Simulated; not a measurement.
# Single-point calculation of Eu$_{2}$TaAlO$_{6}$ (part 1 of 2)

- system: Eu$_{2}$TaAlO$_{6}$ (disordered cell, 10 atoms in the cell)
- method: DFT, PBE, plane waves, PAW, Ueff = 6 eV on Eu f, spin-polarised

The structure derives from a Materials Project entry. Figures and captions count atoms from 1; the log counts them from 0 in places.

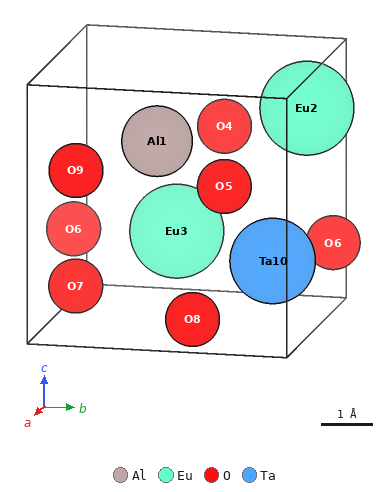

Fig. 1: The structure as given in the input (spheres-only view of the cell of the calculation, seen slightly off an axis; atoms are numbered from 1 in the order of the input). An atom can appear more than once, as a periodic image.

## Input file
```yaml
crystal:
  lattice:
    - [5.2702350686, 0.0, 0.0]
    - [0.0, 5.2702350686, 0.0]
    - [0.0, 0.0, 5.2702350686]
  atoms:
    - { symbol: Al, position: [0.8442217208, 0.4647278704, 0.7710463258] }
    - { symbol: Eu, position: [0.3497241924, 0.9282580537, 0.8089254597], spin: 7.09 }
    - { symbol: Eu, position: [0.3496458413, 0.426824291, 0.3075800622], spin: 7.09 }
    - { symbol: O, position: [0.1450789905, 0.5636044575, 0.6722328683] }
    - { symbol: O, position: [0.6362127023, 0.6760753896, 0.5596605286] }
    - { symbol: O, position: [0.1619156794, 0.9860610179, 0.2496445082] }
    - { symbol: O, position: [0.6101420605, 0.0973861588, 0.1384696979] }
    - { symbol: O, position: [0.82934089, 0.5979828872, 0.0868025762] }
    - { symbol: O, position: [0.829411854, 0.1489300773, 0.6378183288] }
    - { symbol: Ta, position: [0.8293152241, 0.9067175839, 0.3290176176] }
basis:
  ecutwfc: 420
kpoints:
  mp_grid: { grid: [2, 2, 2], shift: [0.5, 0.5, 0.5] }
hamiltonian:
  xc: pbe
  hubbard: { sites: [{ species: Eu, l: f, u_eff: 6.0 }], double_counting: amf }
scf:
  occupations: { method: gaussian, width: 0.05 }
  lower_state_search: "off"
  algorithm: direct_min
output:
  forces: true
  eigenvalues: true
  stress: true
magnetization:
  spin_polarized: true
```

Hardware: 8 threads of Arm Neoverse V1, 24 GiB of memory available, shared host.

Command:
```bash
dft run input.yaml --threads 8 --pin off --max-ram 14336MiB --backend cpu --events-out ev --progress --plain --runs-dir out
```

## Log
```
Al: projections on atomic orbitals take those of the free atom [Ne] 3s2 3p1, of charge +0.00 (hamiltonian.pseudopotentials.projection_atoms); the dataset's partial waves leave at most 3.3e-8 of an orbital's norm unspanned inside its sphere
Eu: projections on atomic orbitals take those of the free atom [Kr 4d10] 4f7 5s2 5p6 5d0 6s2, of charge +0.00 (hamiltonian.pseudopotentials.projection_atoms); the dataset's partial waves leave at most 1.0e-3 of an orbital's norm unspanned inside its sphere
O: projections on atomic orbitals take those of the free atom [He] 2s2 2p4, of charge +0.00 (hamiltonian.pseudopotentials.projection_atoms); the dataset's partial waves leave at most 1.9e-8 of an orbital's norm unspanned inside its sphere
Ta: projections on atomic orbitals take those of the free atom [Kr 4d10 4f14] 5s2 5p6 5d3 6s2, of charge +0.00 (hamiltonian.pseudopotentials.projection_atoms); the dataset's partial waves leave at most 6.0e-5 of an orbital's norm unspanned inside its sphere
Engine: dft, aarch64-unknown-linux-gnu
Pseudopotentials: kind: paw
Pseudopotential: Al, paw, valence charge 3, recommended cutoff 420 eV (normal), Al.paw
Pseudopotential: Eu, paw, valence charge 17, recommended cutoff 420 eV (normal), Eu.paw
Pseudopotential: O, paw, valence charge 6, recommended cutoff 420 eV (normal), O.paw
Pseudopotential: Ta, paw, valence charge 13, recommended cutoff 420 eV (normal), Ta.paw
Functional definition: PBE
  parameter kappa = 0.804
  parameter beta = 0.06672455060314922
  exchange = pbe_x(kappa = kappa, mu = beta*pi^2/3)
  correlation = pbe_c(beta = beta)
davidson cushion auto → off  (block headroom 10 ≥ Hubbard manifold empty extent 8; pin scf.eigensolver.cushion to override)
Crystal: 10 atoms, lattice volume = 146.383 Å³
Basis set: ecut = 420 eV, 2897 PW (Γ), exchange–correlation on 72×72×72 points (8 copies of the dense FFT grid, shifted against one another)
Bands: 61, of which v1, the nominal top of the filled ones, is band 43 counted from 1 (42 counted from 0)
Symmetry: 1 space group operations
Space group: P1 (ITA 1), of the structure as read, at distance tolerance 5.3e-5 Å
Magnetic group: BNS 1.1 (UNI 1), of the structure as read, at distance tolerance 5.3e-5 Å
k-points: 4 of 8 (time reversal used)
Non-local potential: Al, projectors of the file, l = 0: 2, l = 1: 2, l = 2: 1
Non-local potential: Eu, projectors of the file, l = 0: 3, l = 1: 2, l = 2: 2, l = 3: 3
Non-local potential: O, projectors of the file, l = 0: 2, l = 1: 2, l = 2: 1
Non-local potential: Ta, projectors of the file, l = 0: 3, l = 1: 2, l = 2: 2, l = 3: 1
PAW form: soft (Blöchl's): semilocal exchange-correlation on the pseudo side does not see the compensation charge
PAW one-centre angular grid: Al, 110 points (default); XC on 64 Gauss nodes
PAW one-centre angular grid: Eu, 590 points (default); XC on 64 Gauss nodes
PAW one-centre angular grid: O, 110 points (default); XC on 64 Gauss nodes
PAW one-centre angular grid: Ta, 590 points (default); XC on 64 Gauss nodes
Initial density: superposition of atomic densities (chi_scale 0.1, normalization cell, long waves kept (reshape's long-wave potential 0.08 eV rms))
Starting moments: Σ|m| = 14.18 μB on 2 of 10 sites
Initial wavefunctions: pseudopotential atomic-orbital guess
Functional: x = pbe(κ = 0.804, μ = 0.2195149727645171), c = pbe(β = 0.06672455060314922)
iter 1 solved again at ethr=2.11e-2 eV; its pass at ethr=1.00e-1 eV (dr2=1.82e1 eV) is discarded
SCF iter   1: F=—  HF=-31420.067189 eV  |F-HF|=—  |Δ(HF+E_count)|=         —  Δρ=2.33e-1 (↑2.33e-1 ↓1.84e-1)  dr2=1.81e1  dr2_m=5.57e1  M=14.000 μB ∫|m|=14.296 μB  β_m=1.00  ethr=2.11e-2  ⟨swp⟩=2.0  Hψ=2295  notcnv=0
preconditioner: auto → Resta (q_TF=auto, 2.497 Å⁻¹)  ε∞=5.7  [insulator: Δε(μ)=0.562 eV  Ē_g=12.230 eV  σ=0.050 eV  W_gap=1.00  n_scr=32 (ndim 8)  ℏωp=26.4 eV  f_vac=0.000  D(μ)=0.00/eV (n_scr^D=0)  ε∞_Penn≈5.7]
spin=Collinear: Resta preconditioning applied to the charge; magnetization (m = ρ↑ − ρ↓) channel mixes plain (no charge-response kernel on spin).
SCF iter   2: F=—  HF=-31404.825003 eV  |F-HF|=—  |Δ(HF+E_count)|=    1.52e1  Δρ=3.35e-2 (↑3.35e-2 ↓2.96e-2)  dr2=8.81e0  dr2_m=3.56e-1  M=14.000 μB ∫|m|=14.109 μB  β_m=1.00  ethr=2.11e-2  ⟨swp⟩=3.5  Hψ=1107  notcnv=0  defer=3
SCF iter   3: F=—  HF=-31409.692037 eV  |F-HF|=—  |Δ(HF+E_count)|=    4.87e0  Δρ=3.60e-2 (↑3.60e-2 ↓1.58e-2)  dr2=2.73e0  dr2_m=3.35e-1  M=14.000 μB ∫|m|=14.237 μB  β_m=1.00  ethr=1.02e-2  ⟨swp⟩=5.6  Hψ=1170  notcnv=0  defer=7
SCF iter   4: F=—  HF=-31414.952099 eV  |F-HF|=—  |Δ(HF+E_count)|=    5.26e0  Δρ=1.58e-2 (↑1.58e-2 ↓1.26e-2)  dr2=7.82e-1  dr2_m=2.86e-2  M=14.000 μB ∫|m|=14.164 μB  β_m=1.00  ethr=3.18e-3  ⟨swp⟩=5.1  Hψ=1299  notcnv=0  defer=4
SCF iter   5: F=—  HF=-31417.855919 eV  |F-HF|=—  |Δ(HF+E_count)|=    2.90e0  Δρ=1.10e-2 (↑1.10e-2 ↓4.88e-3)  dr2=1.29e-1  dr2_m=5.67e-2  M=14.000 μB ∫|m|=14.136 μB  β_m=0.30  ethr=9.09e-4  ⟨swp⟩=5.2  Hψ=1304  notcnv=0  defer=4
SCF iter   6: F=—  HF=-31419.188856 eV  |F-HF|=—  |Δ(HF+E_count)|=    1.33e0  Δρ=1.63e-2 (↑1.63e-2 ↓4.91e-3)  dr2=5.60e-1  dr2_m=5.54e-2  M=14.000 μB ∫|m|=14.186 μB  β_m=1.00  ethr=1.50e-4  ⟨swp⟩=6.0  Hψ=1593  notcnv=0  defer=5
SCF iter   7: F=—  HF=-31419.752013 eV  |F-HF|=—  |Δ(HF+E_count)|=   5.63e-1  Δρ=4.23e-3 (↑4.23e-3 ↓2.59e-3)  dr2=5.65e-2  dr2_m=4.46e-3  M=14.000 μB ∫|m|=14.157 μB  β_m=1.00  ethr=1.50e-4  ⟨swp⟩=5.6  Hψ=1508  notcnv=0  defer=3
SCF iter   8: F=—  HF=-31420.019489 eV  |F-HF|=—  |Δ(HF+E_count)|=   2.67e-1  Δρ=1.03e-2 (↑1.03e-2 ↓8.80e-4)  dr2=1.25e-1  dr2_m=3.96e-2  M=14.000 μB ∫|m|=14.134 μB  β_m=0.30  ethr=6.57e-5  ⟨swp⟩=5.8  Hψ=1482  notcnv=0  defer=2
SCF iter   9: F=—  HF=-31420.117259 eV  |F-HF|=—  |Δ(HF+E_count)|=   9.78e-2  Δρ=3.80e-3 (↑3.80e-3 ↓6.78e-4)  dr2=1.81e-2  dr2_m=5.55e-3  M=14.000 μB ∫|m|=14.147 μB  β_m=1.00  ethr=6.57e-5  ⟨swp⟩=4.5  Hψ=1243  notcnv=0
SCF iter  10: F=—  HF=-31420.187766 eV  |F-HF|=—  |Δ(HF+E_count)|=   7.05e-2  Δρ=3.29e-3 (↑3.29e-3 ↓1.28e-3)  dr2=2.38e-2  dr2_m=1.92e-3  M=14.000 μB ∫|m|=14.149 μB  β_m=0.30  ethr=2.11e-5  ⟨swp⟩=3.4  Hψ=1049  notcnv=0
SCF iter  11: F=—  HF=-31420.214980 eV  |F-HF|=—  |Δ(HF+E_count)|=   2.72e-2  Δρ=3.80e-3 (↑3.80e-3 ↓9.79e-4)  dr2=2.75e-2  dr2_m=3.19e-3  M=14.000 μB ∫|m|=14.144 μB  β_m=0.30  ethr=2.11e-5  ⟨swp⟩=4.0  Hψ=931  notcnv=0  defer=4
Mixer restart at iter 11: flushing history
spin-set hold released at iteration 11 (site moments contracting): the magnetisation degrees of freedom join the quasi-Newton model from the next iteration; the mixer history was flushed
SCF iter  12: F=—  HF=-31420.233428 eV  |F-HF|=—  |Δ(HF+E_count)|=   1.84e-2  Δρ=2.21e-3 (↑2.21e-3 ↓6.58e-4)  dr2=8.81e-3  dr2_m=1.21e-3  M=14.000 μB ∫|m|=14.146 μB  ethr=2.11e-5  ⟨swp⟩=5.2  Hψ=1273  notcnv=0
Mixer restart at iter 12: flushing history
SCF iter  13: F=—  HF=-31420.325172 eV  |F-HF|=—  |Δ(HF+E_count)|=   9.17e-2  Δρ=3.64e-3 (↑3.64e-3 ↓1.42e-3)  dr2=2.96e-2  dr2_m=2.53e-3  M=14.000 μB ∫|m|=14.116 μB  ethr=1.02e-5  ⟨swp⟩=5.6  Hψ=1941  notcnv=0  defer=3
SCF iter  14: F=—  HF=-31420.360047 eV  |F-HF|=—  |Δ(HF+E_count)|=   3.49e-2  Δρ=1.99e-3 (↑1.99e-3 ↓4.86e-4)  dr2=7.82e-3  dr2_m=1.28e-3  M=14.000 μB ∫|m|=14.087 μB  ethr=1.02e-5  ⟨swp⟩=6.2  Hψ=1521  notcnv=0  defer=1
SCF iter  15: F=—  HF=-31420.384810 eV  |F-HF|=—  |Δ(HF+E_count)|=   2.48e-2  Δρ=1.67e-2 (↑1.67e-2 ↓2.24e-4)  dr2=4.81e-1  dr2_m=9.26e-2  M=14.000 μB ∫|m|=14.081 μB  ethr=9.09e-6  ⟨swp⟩=4.4  Hψ=1301  notcnv=0
iter 16 solved again at ethr=4.07e-7 eV; its pass at ethr=9.09e-6 eV (dr2=3.50e-4 eV) is discarded
SCF iter  16: F=—  HF=-31420.383422 eV  |F-HF|=—  |Δ(HF+E_count)|=   1.39e-3  Δρ=5.27e-4 (↑5.27e-4 ↓1.14e-4)  dr2=3.04e-4  dr2_m=1.14e-4  M=14.000 μB ∫|m|=14.081 μB  ethr=4.07e-7  ⟨swp⟩=4.5  Hψ=2079  notcnv=0
eigensolver tolerance schedule: the retry pair's looser diagonalisation over-reported the residual by 0.15 of it (diagonalisation noise at 0.16 of the residual, at the tolerance the schedule requests for it); recorded, not acted on — ethr = c·dr2/N_el stays at c = 1.0e-1
SCF iter  17: F=—  HF=-31420.383737 eV  |F-HF|=—  |Δ(HF+E_count)|=   3.15e-4  Δρ=9.37e-5 (↑9.37e-5 ↓3.45e-5)  dr2=2.03e-5  dr2_m=1.80e-6  M=14.000 μB ∫|m|=14.081 μB  ethr=3.53e-7  ⟨swp⟩=4.0  Hψ=1087  notcnv=0
SCF iter  18: F=—  HF=-31420.383753 eV  |F-HF|=—  |Δ(HF+E_count)|=   1.66e-5  Δρ=1.40e-4 (↑1.40e-4 ↓7.89e-6)  dr2=3.30e-5  dr2_m=6.58e-6  M=14.000 μB ∫|m|=14.081 μB  ethr=2.36e-8  ⟨swp⟩=4.1  Hψ=1187  notcnv=0
SCF iter  19: F=—  HF=-31420.383755 eV  |F-HF|=—  |Δ(HF+E_count)|=   1.37e-6  Δρ=9.43e-5 (↑9.43e-5 ↓2.84e-6)  dr2=1.51e-5  dr2_m=2.97e-6  M=14.000 μB ∫|m|=14.081 μB  ethr=2.36e-8  ⟨swp⟩=2.0  Hψ=837  notcnv=0
SCF iter  20: F=—  HF=-31420.383755 eV  |F-HF|=—  |Δ(HF+E_count)|=   8.26e-8  Δρ=1.34e-5 (↑1.34e-5 ↓9.85e-7)  dr2=3.11e-7  dr2_m=6.14e-8  M=14.000 μB ∫|m|=14.081 μB  ethr=1.75e-8  ⟨swp⟩=2.0  Hψ=836  notcnv=0
SCF iter  21: F=-31420.383755 eV  HF=-31420.383755 eV  |F-HF|=9.42e-9  |Δ(HF+E_count)|=   1.41e-7  Δρ=3.17e-6 (↑3.17e-6 ↓9.96e-7)  dr2=1.65e-8  dr2_m=3.75e-9  M=14.000 μB ∫|m|=14.081 μB  ethr=3.62e-10  ⟨swp⟩=4.5  Hψ=1074  notcnv=0
SCF 1 converged in 21 iterations: F = -31420.383755 eV  dr2 = 1.65e-8
  Residual-converged pass: ⟨swp⟩=3.8  Hψ=1103  notcnv=0  max |occ|·‖R‖ = 6.3e-6 eV (tolerance 6.7e-6 eV)  dr2=1.77e-8  dr2_m=3.73e-9  dr2_onsite=1.79e-8  max |Δocc| = 3.2e-10
  greatest PAW one-centre occupation: 1.000 electrons in one spin orbital (limit 2), on the Eu atom at site 2 (counted from 0), in its partial waves of l = 0
```

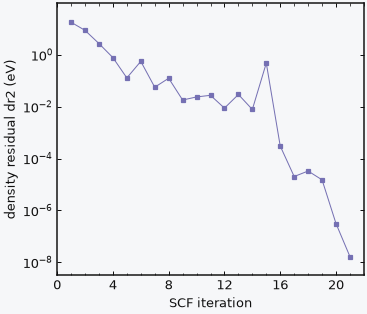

Fig. 2: Convergence of the self-consistent field: density residual dr2 against the SCF iteration. The residual falls unevenly and jumps up by a factor of two or more 4 times on the way down.

The run behind this (10 atoms in its input) took 24 s of wall time on 8 threads of Arm Neoverse V1. The machine was shared with other jobs. The program was a development build.
